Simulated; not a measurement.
# ClFH₂O₂Ti: a spread of methods and bases

Aim: run ClFH₂O₂Ti under a spread of inputs, and see what each costs and gives.

Program: an electronic-structure code, Gaussian basis. Level of theory: the settings change from run to run. These are calculated values, not measurements.

## 1. The relaxed structure

The structure was relaxed beforehand with PBE0-D4 in a triple-zeta def2 set.

7 atoms, charge 0, spin multiplicity 1.

Atoms are counted from 1 here; the program's logs count them from 0.

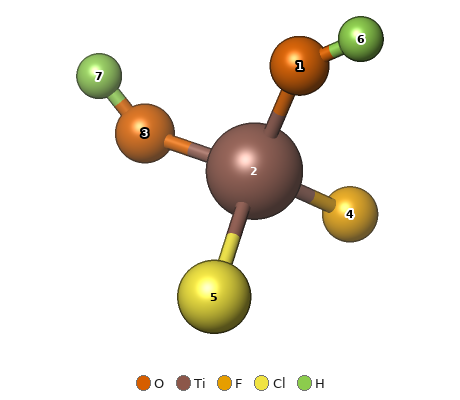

The structure; oxygen orange, titanium brown, fluorine amber, chlorine yellow, hydrogen green; atoms are numbered from 1 in the order of the file.

## 2. revPBE0/x2c-TZVPPall

This run has charge +1, multiplicity 2.

in.yaml reads:

```yaml
crystal:
  periodic: [false, false, false]
  atoms:
    - {symbol: O, position_ang: [-1.153964, 0.253702, 0.860611]}
    - {symbol: Ti, position_ang: [0.052224, 0.023465, -0.407895]}
    - {symbol: O, position_ang: [1.465354, -0.806606, 0.269290]}
    - {symbol: F, position_ang: [-0.621044, -0.931074, -1.715970]}
    - {symbol: Cl, position_ang: [0.643521, 1.996727, -1.201241]}
    - {symbol: H, position_ang: [-2.097112, 0.360741, 0.985685]}
    - {symbol: H, position_ang: [1.772223, -0.965056, 1.163819]}
basis:
  gaussian: {orbitals: x2c-TZVPPall}
total_charge: 1
magnetization: {spin_polarized: true, initial_magnetization: 1}
hamiltonian: {xc: {name: revPBE0}}
output: {forces: true}
```

Command:

```sh
> dft run in.yaml --threads 4 --pin off --events-out ev --progress --plain --max-ram 10444MiB
```

Log (excerpt; [...] marks lines left out):

```text
Functional definition: revPBE0
  name "revPBE0"
  cite "Zhang & Yang, Phys. Rev. Lett. 80, 890 (1998) doi:10.1103/PhysRevLett.80.890"
  cite "Adamo & Barone, J. Chem. Phys. 110, 6158 (1999) doi:10.1063/1.478522"
  cite "Perdew, Burke & Ernzerhof, Phys. Rev. Lett. 77, 3865 (1996) doi:10.1103/PhysRevLett.77.3865"
[...]
1393 factors; their error is unknown
[...]
mean field -42635.07312360 eV, -1566.8100382016 hartree, gradient 3.2e-6 eV, S^2 0.773983; 6 other end points of the search recorded, 0 dependent functions left out
[...]
reference -42635.07316750 eV, -1566.8100398150 hartree; 33, 32 occupied and 194, 195 virtual orbitals, 1393 factors
Total energy: -42635.07316750 eV, -1566.8100398150 hartree
Relativity: scalar
Atom 0 at    -1.153964     0.253702     0.860611 Å, force     0.679719     0.372647    -0.430505 eV/Å
Atom 1 at     0.052224     0.023465    -0.407895 Å, force    -1.647709    -2.349956    -0.267132 eV/Å
Atom 2 at     1.465354    -0.806606     0.269290 Å, force     0.105266     0.113884    -0.199164 eV/Å
Atom 3 at    -0.621044    -0.931074    -1.715970 Å, force     0.456656     0.670530     0.721332 eV/Å
Atom 4 at     0.643521     1.996727    -1.201241 Å, force     0.498353     1.391107    -0.384710 eV/Å
Atom 5 at    -2.097112     0.360741     0.985685 Å, force    -0.421480    -0.105288     0.159553 eV/Å
Atom 6 at     1.772223    -0.965056     1.163819 Å, force     0.329196    -0.092925     0.400626 eV/Å
Dipole moment:     0.033480     0.353312     0.575613 e Å
```

It took 28 s on 4 threads of Arm Neoverse V1, shared host; peak memory 1.2 GiB.

Largest force 2.882 eV/Å, ⟨S²⟩ 0.774.

## 3. rPW86-PBE/def2-TZVPP

Set apart from the defaults: charge +1, multiplicity 2, a grid of angular degree 23, D4 dispersion, the search for lower states set to off.

in.yaml: that of step 2 with these lines changed.

```diff
@@ -11,6 +11,6 @@
 basis:
-  gaussian: {orbitals: x2c-TZVPPall}
+  gaussian: {orbitals: def2-TZVPP, final_grid: {core_spheres: 8, valence_spheres: 7, degree: 23}}
 total_charge: 1
 magnetization: {spin_polarized: true, initial_magnetization: 1}
-hamiltonian: {xc: {name: revPBE0}}
-output: {forces: true}
+hamiltonian: {xc: {name: rPW86-PBE}, dispersion: d4}
+scf: {lower_state_search: off}
```

Launched as before.

Log (excerpt; [...] marks lines left out):

```text
Functional definition: rPW86-PBE
  name "rPW86-PBE"
  cite "Murray, Lee & Langreth, J. Chem. Theory Comput. 5, 2754 (2009) doi:10.1021/ct900365q"
  cite "Perdew, Burke & Ernzerhof, Phys. Rev. Lett. 77, 3865 (1996) doi:10.1103/PhysRevLett.77.3865"
  parent pbe
[...]
1302 factors; their error is unknown
[...]
mean field -42518.70902353 eV, -1562.5337363987 hartree, gradient 4.2e-6 eV, S^2 0.757319; 0 other end points of the search recorded, 0 dependent functions left out
reference -42518.70914549 eV, -1562.5337408804 hartree; 33, 32 occupied and 194, 195 virtual orbitals, 1302 factors
Total energy: -42518.87610110 eV, -1562.5398763863 hartree
Checks for a lower state left out: stability, starts, cluster_reference, orbital_swaps, neighbouring_geometries, increment
```

Run time: 2.7 s. Hardware: 4 threads of Arm Neoverse V1, shared host; peak memory 0.42 GiB.

⟨S²⟩ 0.757.

## 4. wB97X-V/cc-pVDZ

This run has the search for lower states set to full.

in.yaml: that of step 3 with these lines changed.

```diff
@@ -11,6 +11,4 @@
 basis:
-  gaussian: {orbitals: def2-TZVPP, final_grid: {core_spheres: 8, valence_spheres: 7, degree: 23}}
-total_charge: 1
-magnetization: {spin_polarized: true, initial_magnetization: 1}
-hamiltonian: {xc: {name: rPW86-PBE}, dispersion: d4}
-scf: {lower_state_search: off}
+  gaussian: {orbitals: cc-pVDZ}
+hamiltonian: {xc: {name: wB97X-V}}
+scf: {lower_state_search: full}
```

The command is unchanged.

Log (excerpt; [...] marks lines left out):

```text
Functional definition: wB97X-V
  name "wB97X-V"
  cite "Mardirossian & Head-Gordon, Phys. Chem. Chem. Phys. 16, 9904 (2014) doi:10.1039/C3CP54374A"
  cite "Becke, J. Chem. Phys. 107, 8554 (1997) doi:10.1063/1.475007"
  cite "Vydrov & Van Voorhis, J. Chem. Phys. 133, 244103 (2010) doi:10.1063/1.3521275"
[...]
      + integral(e_c_pw_opposite_spin*poly(b97_u_opposite, cos0, cos1)) + vv10(b, c)
1130 factors; integrals over basis functions are off by at most 1.3e-3 eV
265 factors; integrals over basis functions are off by at most 4.5e-5 eV
[...]
mean field -42481.68121742 eV, -1561.1729896225 hartree, gradient 2.6e-5 eV, S^2 0.000000; 3 other end points of the search recorded, 0 dependent functions left out
reference -42481.68121341 eV, -1561.1729894750 hartree; 33, 33 occupied and 80, 80 virtual orbitals, 1130 factors
Total energy: -42481.68121341 eV, -1561.1729894750 hartree
```

Run time: 17 s. Hardware: 4 threads of Arm Neoverse V1, shared host; peak memory 0.42 GiB.

## 5. BHLYP/def2-mTZVP

Set apart from the defaults: high accuracy.

in.yaml: that of step 4 with these lines changed.

```diff
@@ -11,4 +11,5 @@
 basis:
-  gaussian: {orbitals: cc-pVDZ}
-hamiltonian: {xc: {name: wB97X-V}}
-scf: {lower_state_search: full}
+  gaussian: {orbitals: def2-mTZVP}
+hamiltonian: {xc: {name: BHLYP}}
+accuracy: high
+output: {forces: true}
```

The command is unchanged.

Log (excerpt; [...] marks lines left out):

```text
Functional definition: BHLYP
  name "BHLYP"
  cite "Becke, J. Chem. Phys. 98, 1372 (1993) doi:10.1063/1.464304"
  cite "Becke, Phys. Rev. A 38, 3098 (1988) doi:10.1103/PhysRevA.38.3098"
  cite "Lee, Yang & Parr, Phys. Rev. B 37, 785 (1988) doi:10.1103/PhysRevB.37.785"
[...]
2427 factors; integrals over basis functions are off by at most 1.2e-8 eV
[...]
mean field -42486.74733816 eV, -1561.3591661255 hartree, gradient 5.7e-8 eV, S^2 0.000000; 0 other end points of the search recorded, 0 dependent functions left out
[...]
reference -42486.74736861 eV, -1561.3591672447 hartree; 33, 33 occupied and 95, 95 virtual orbitals, 2427 factors
Total energy: -42486.74736861 eV, -1561.3591672447 hartree
Atom 0 at    -1.153964     0.253702     0.860611 Å, force    -0.149775     0.018495     0.134321 eV/Å
Atom 1 at     0.052224     0.023465    -0.407895 Å, force    -0.055072    -0.080630     0.171868 eV/Å
Atom 2 at     1.465354    -0.806606     0.269290 Å, force     0.097861    -0.064586     0.149687 eV/Å
Atom 3 at    -0.621044    -0.931074    -1.715970 Å, force    -0.021282    -0.050981    -0.071234 eV/Å
Atom 4 at     0.643521     1.996727    -1.201241 Å, force     0.047679     0.150346    -0.077758 eV/Å
Atom 5 at    -2.097112     0.360741     0.985685 Å, force     0.199406    -0.032743    -0.112108 eV/Å
Atom 6 at     1.772223    -0.965056     1.163819 Å, force    -0.118817     0.060098    -0.194777 eV/Å
Dipole moment:    -0.230874    -0.151576     0.641125 e Å
```

Run time: 7.5 s. Hardware: 4 threads of Arm Neoverse V1, shared host; peak memory 0.6 GiB.

Largest force 0.236 eV/Å, dipole 3.35 D.

## 6. wB97X/6-31G

in.yaml: that of step 5 with these lines changed.

```diff
@@ -11,5 +11,3 @@
 basis:
-  gaussian: {orbitals: def2-mTZVP}
-hamiltonian: {xc: {name: BHLYP}}
-accuracy: high
-output: {forces: true}
+  gaussian: {orbitals: 6-31G}
+hamiltonian: {xc: {name: wB97X}}
```

The command is unchanged.

Log (excerpt; [...] marks lines left out):

```text
Functional definition: wB97X
  name "wB97X"
  cite "Chai & Head-Gordon, J. Chem. Phys. 128, 084106 (2008) doi:10.1063/1.2834918"
  cite "Becke, J. Chem. Phys. 107, 8554 (1997) doi:10.1063/1.475007"
[...]
  # The coefficients of nought are those of the uniform gas.
[...]
      + exact_x_lr(omega)
[...]
      + integral(e_c_pw_opposite_spin*poly(b97_u_opposite, 1, cos1, cos2, cos3, cos4))
833 factors; integrals over basis functions are off by at most 4.1e-4 eV
245 factors; integrals over basis functions are off by at most 3.9e-5 eV
[...]
mean field -42482.22094782 eV, -1561.1928243489 hartree, gradient 4.4e-5 eV, S^2 0.000000; 0 other end points of the search recorded, 0 dependent functions left out
reference -42482.22087870 eV, -1561.1928218087 hartree; 33, 33 occupied and 40, 40 virtual orbitals, 833 factors
Total energy: -42482.22087870 eV, -1561.1928218087 hartree
```

Run time: 3 s. Hardware: 4 threads of Arm Neoverse V1, shared host; peak memory 0.42 GiB.

## 7. B2PLYP/cc-pVTZ

This run has multiplicity 3.

in.yaml: that of step 6 with these lines changed.

```diff
@@ -11,3 +11,5 @@
 basis:
-  gaussian: {orbitals: 6-31G}
-hamiltonian: {xc: {name: wB97X}}
+  gaussian: {orbitals: cc-pVTZ}
+magnetization: {spin_polarized: true, initial_magnetization: 2}
+hamiltonian: {xc: {name: B2PLYP}}
+output: {forces: true}
```

Launched as before.

Log (excerpt; [...] marks lines left out):

```text
Functional definition: B2PLYP
  name "B2PLYP"
  cite "Grimme, J. Chem. Phys. 124, 034108 (2006) doi:10.1063/1.2148954"
  cite "Becke, Phys. Rev. A 38, 3098 (1988) doi:10.1103/PhysRevA.38.3098"
  cite "Lee, Yang & Parr, Phys. Rev. B 37, 785 (1988) doi:10.1103/PhysRevB.37.785"
[...]
1465 factors; integrals over basis functions are off by at most 4.6e-4 eV
[...]
mean field -42463.46269052 eV, -1560.5034711079 hartree, gradient 6.9e-6 eV, S^2 2.022348; 8 other end points of the search recorded, 0 dependent functions left out
13 core orbitals not correlated: weight in the atoms' cores, before any rotation towards them, 1.000 or more for the frozen orbitals, at most 0.000 for the correlated occupied ones
reference -42463.46288609 eV, -1560.5034782949 hartree; 21, 19 occupied and 186, 188 virtual orbitals, 1465 factors
second order -43.95857582 eV of doubles, -0.00000000 eV of singles
[...]
Total energy: -42475.33170156 eV, -1560.9396492185 hartree
Atom 0 at    -1.153964     0.253702     0.860611 Å, force    -2.784689     0.620761     2.656875 eV/Å
Atom 1 at     0.052224     0.023465    -0.407895 Å, force     1.351592    -1.427119    -1.638600 eV/Å
Atom 2 at     1.465354    -0.806606     0.269290 Å, force     1.891981    -0.995030     0.988818 eV/Å
Atom 3 at    -0.621044    -0.931074    -1.715970 Å, force    -1.087615    -0.980482    -1.524034 eV/Å
Atom 4 at     0.643521     1.996727    -1.201241 Å, force     0.630857     2.516139    -0.709503 eV/Å
Atom 5 at    -2.097112     0.360741     0.985685 Å, force    -0.237451     0.178692     0.123716 eV/Å
Atom 6 at     1.772223    -0.965056     1.163819 Å, force     0.235325     0.087038     0.102728 eV/Å
Dipole moment:    -0.051118     0.452001     0.461700 e Å
```

Wall time 1.7 min (4 threads of Arm Neoverse V1, shared host); peak memory 1.2 GiB.

Largest force 3.899 eV/Å, dipole 3.11 D, ⟨S²⟩ 2.022.

## 8. SVWN5/def2-TZVPP

This run has the search for lower states set to full.

in.yaml: that of step 7 with these lines changed.

```diff
@@ -11,5 +11,5 @@
 basis:
-  gaussian: {orbitals: cc-pVTZ}
-magnetization: {spin_polarized: true, initial_magnetization: 2}
-hamiltonian: {xc: {name: B2PLYP}}
+  gaussian: {orbitals: def2-TZVPP}
+hamiltonian: {xc: {name: SVWN5}}
+scf: {lower_state_search: full}
 output: {forces: true}
```

The command is unchanged.

Log (excerpt; [...] marks lines left out):

```text
Functional definition: SVWN5
  name "SVWN5"
  cite "Dirac, Proc. Camb. Phil. Soc. 26, 376 (1930) doi:10.1017/S0305004100016108"
  cite "Slater, Phys. Rev. 81, 385 (1951) doi:10.1103/PhysRev.81.385"
  cite "Vosko, Wilk & Nusair, Can. J. Phys. 58, 1200 (1980) doi:10.1139/p80-159"
[...]
1302 factors; their error is unknown
[...]
mean field -42351.16559369 eV, -1556.3766289171 hartree, gradient 5.4e-5 eV, S^2 0.000000; 3 other end points of the search recorded, 0 dependent functions left out
[...]
reference -42351.16564103 eV, -1556.3766306567 hartree; 33, 33 occupied and 194, 194 virtual orbitals, 1302 factors
Total energy: -42351.16564103 eV, -1556.3766306567 hartree
Atom 0 at    -1.153964     0.253702     0.860611 Å, force     0.705245    -0.078418    -0.227719 eV/Å
Atom 1 at     0.052224     0.023465    -0.407895 Å, force    -0.008121     0.070545    -0.078228 eV/Å
Atom 2 at     1.465354    -0.806606     0.269290 Å, force    -0.309326     0.171766    -0.609168 eV/Å
Atom 3 at    -0.621044    -0.931074    -1.715970 Å, force     0.083963     0.109378     0.148182 eV/Å
Atom 4 at     0.643521     1.996727    -1.201241 Å, force    -0.070490    -0.235581     0.099311 eV/Å
Atom 5 at    -2.097112     0.360741     0.985685 Å, force    -0.604950     0.068495     0.106683 eV/Å
Atom 6 at     1.772223    -0.965056     1.163819 Å, force     0.203680    -0.106185     0.560938 eV/Å
Dipole moment:    -0.230065    -0.146666     0.607857 e Å
```

It took 6 s on 4 threads of Arm Neoverse V1, shared host; peak memory 0.62 GiB.

Largest force 0.745 eV/Å, dipole 3.20 D.

## 9. BLYP/cc-pVTZ-DK

Set apart from the defaults: finite nuclei, D4 dispersion, relativity set to scalar, the search for lower states set to full.

in.yaml: that of step 8 with these lines changed.

```diff
@@ -11,4 +11,4 @@
 basis:
-  gaussian: {orbitals: def2-TZVPP}
-hamiltonian: {xc: {name: SVWN5}}
+  gaussian: {orbitals: cc-pVTZ-DK, nuclear_model: gaussian}
+hamiltonian: {xc: {name: BLYP}, dispersion: d4, pseudopotentials: {relativity: scalar}}
 scf: {lower_state_search: full}
```

Launched as before.

Log (excerpt; [...] marks lines left out):

```text
Functional definition: BLYP
  name "BLYP"
  cite "Becke, Phys. Rev. A 38, 3098 (1988) doi:10.1103/PhysRevA.38.3098"
  cite "Lee, Yang & Parr, Phys. Rev. B 37, 785 (1988) doi:10.1103/PhysRevB.37.785"
[...]
1368 factors; their error is unknown
[...]
mean field -42655.95089139 eV, -1567.5772820167 hartree, gradient 2.3e-5 eV, S^2 0.000000; 5 other end points of the search recorded, 0 dependent functions left out
[...]
reference -42655.95130681 eV, -1567.5772972828 hartree; 33, 33 occupied and 187, 187 virtual orbitals, 1368 factors
Total energy: -42656.29843334 eV, -1567.5900539477 hartree
Relativity: scalar
Atom 0 at    -1.153964     0.253702     0.860611 Å, force    -0.123978     0.069969     0.597319 eV/Å
Atom 1 at     0.052224     0.023465    -0.407895 Å, force     0.066346     0.317305    -0.157175 eV/Å
Atom 2 at     1.465354    -0.806606     0.269290 Å, force     0.593305    -0.362712    -0.138473 eV/Å
Atom 3 at    -0.621044    -0.931074    -1.715970 Å, force    -0.339486    -0.501602    -0.689618 eV/Å
Atom 4 at     0.643521     1.996727    -1.201241 Å, force     0.157361     0.514051    -0.210800 eV/Å
Atom 5 at    -2.097112     0.360741     0.985685 Å, force    -0.540397     0.060601     0.090199 eV/Å
Atom 6 at     1.772223    -0.965056     1.163819 Å, force     0.186850    -0.097612     0.508550 eV/Å
Dipole moment:    -0.232300    -0.163983     0.593214 e Å
```

It took 8 s on 4 threads of Arm Neoverse V1, shared host; peak memory 0.65 GiB.

Largest force 0.918 eV/Å, dipole 3.16 D.

## 10. wB97M-V/6-31G*

This run has atoms shaken by 0.03 Å, the search for lower states set to full.

in.yaml reads:

```yaml
crystal:
  periodic: [false, false, false]
  atoms:
    - {symbol: O, position_ang: [-1.138677, 0.313567, 0.835510]}
    - {symbol: Ti, position_ang: [0.067145, 0.035843, -0.424579]}
    - {symbol: O, position_ang: [1.477276, -0.829356, 0.276020]}
    - {symbol: F, position_ang: [-0.624297, -0.926422, -1.702860]}
    - {symbol: Cl, position_ang: [0.669742, 1.978396, -1.173302]}
    - {symbol: H, position_ang: [-2.070328, 0.379890, 0.994079]}
    - {symbol: H, position_ang: [1.807929, -0.953257, 1.180020]}
basis:
  gaussian: {orbitals: "6-31G*"}
hamiltonian: {xc: {name: wB97M-V}}
scf: {lower_state_search: full}
output: {forces: true}
```

The command is unchanged.

Log (excerpt; [...] marks lines left out):

```text
Functional definition: wB97M-V
  name "wB97M-V"
  cite "Mardirossian & Head-Gordon, J. Chem. Phys. 144, 214110 (2016) doi:10.1063/1.4952647"
  cite "Becke, J. Chem. Phys. 107, 8554 (1997) doi:10.1063/1.475007"
  cite "Vydrov & Van Voorhis, J. Chem. Phys. 133, 244103 (2010) doi:10.1063/1.3521275"
  # Of w^i u^j: cxij and so on, Table III.
[...]
  gx(w, u) = 1 - cx + cx01*u + cx10*w
  gss(w, u) = css00 + css04*u^4 + css10*w + css20*w^2 + css43*w^4*u^3
  gos(w, u) = cos00 + cos10*w + (cos20 + cos21*u)*w^2 + (cos60 + cos61*u)*w^6
[...]
      + integral(e_c_pw_mod_opposite_spin*gos(b97_w_opposite, b97_u_opposite)) + vv10(b, c)
972 factors; integrals over basis functions are off by at most 8.3e-4 eV
200 factors; integrals over basis functions are off by at most 9.6e-5 eV
[...]
mean field -42481.53612406 eV, -1561.1676575398 hartree, gradient 2.4e-5 eV, S^2 0.000000; 3 other end points of the search recorded, 0 dependent functions left out
[...]
reference -42481.53622092 eV, -1561.1676610995 hartree; 33, 33 occupied and 71, 71 virtual orbitals, 972 factors
Total energy: -42481.53622092 eV, -1561.1676610995 hartree
Atom 0 at    -1.138677     0.313567     0.835510 Å, force     1.279371    -0.162530    -0.409938 eV/Å
Atom 1 at     0.067145     0.035843    -0.424579 Å, force     0.011115    -1.273268     0.993290 eV/Å
Atom 2 at     1.477276    -0.829356     0.276020 Å, force    -0.575009     0.368282    -0.296626 eV/Å
Atom 3 at    -0.624297    -0.926422    -1.702860 Å, force     0.142023     0.187510     0.166308 eV/Å
Atom 4 at     0.669742     1.978396    -1.173302 Å, force     0.255630     0.729507    -0.360113 eV/Å
Atom 5 at    -2.070328     0.379890     0.994079 Å, force    -0.939820     0.058387     0.092137 eV/Å
Atom 6 at     1.807929    -0.953257     1.180020 Å, force    -0.173310     0.092111    -0.185058 eV/Å
Dipole moment:    -0.296996    -0.219152     0.608076 e Å
```

It took 17 s on 4 threads of Arm Neoverse V1, shared host; peak memory 0.42 GiB.

Largest force 1.615 eV/Å, dipole 3.42 D.

## 11. All runs side by side

```csv
level,charge,multiplicity,geometry,functions,energy (eV),time
revPBE0/x2c-TZVPPall,1,2,relaxed,227,-42635.073,28 s
rPW86-PBE/def2-TZVPP,1,2,relaxed,227,-42518.876,2.7 s
wB97X-V/cc-pVDZ,0,1,relaxed,113,-42481.681,17 s
BHLYP/def2-mTZVP,0,1,relaxed,128,-42486.747,7.5 s
wB97X/6-31G,0,1,relaxed,73,-42482.221,3 s
B2PLYP/cc-pVTZ,0,3,relaxed,220,-42475.332,1.7 min
SVWN5/def2-TZVPP,0,1,relaxed,227,-42351.166,6 s
BLYP/cc-pVTZ-DK,0,1,relaxed,220,-42656.298,8 s
wB97M-V/6-31G*,0,1,shaken,104,-42481.536,17 s
```

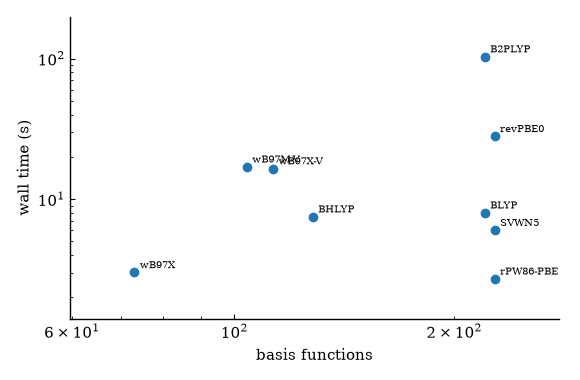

Wall time against the number of basis functions (shared host).

## 12. Results

| quantity | value |
| --- | --- |
| runs | 9 |
| quickest | rPW86-PBE/def2-TZVPP, 2.7 s |
| slowest | B2PLYP/cc-pVTZ, 1.7 min |
| spread of total energies, same state and geometry | 305.1 eV |
| dipole, same state and geometry | 3.16 to 3.35 D |

What this shows: Run time spans a factor of 38, from rPW86-PBE/def2-TZVPP to B2PLYP/cc-pVTZ. The jobs differ in tasks and options as well as level. The totals spread over 305 eV; they can't be compared across methods or bases. Some of these runs are scalar-relativistic and others not, which shifts the totals of all-electron atoms past neon by eV; core potentials, where a basis has them, take the core out of the total altogether. At the PBE0-D4/def2-TZVP geometry and in the same state, runs without warnings or point charges leave forces up to 0.92 eV/Å (BLYP/cc-pVTZ-DK), against 1.6 eV/Å where the atoms were moved. At that geometry and state the dipole changes by 6 % between the lowest and highest value.
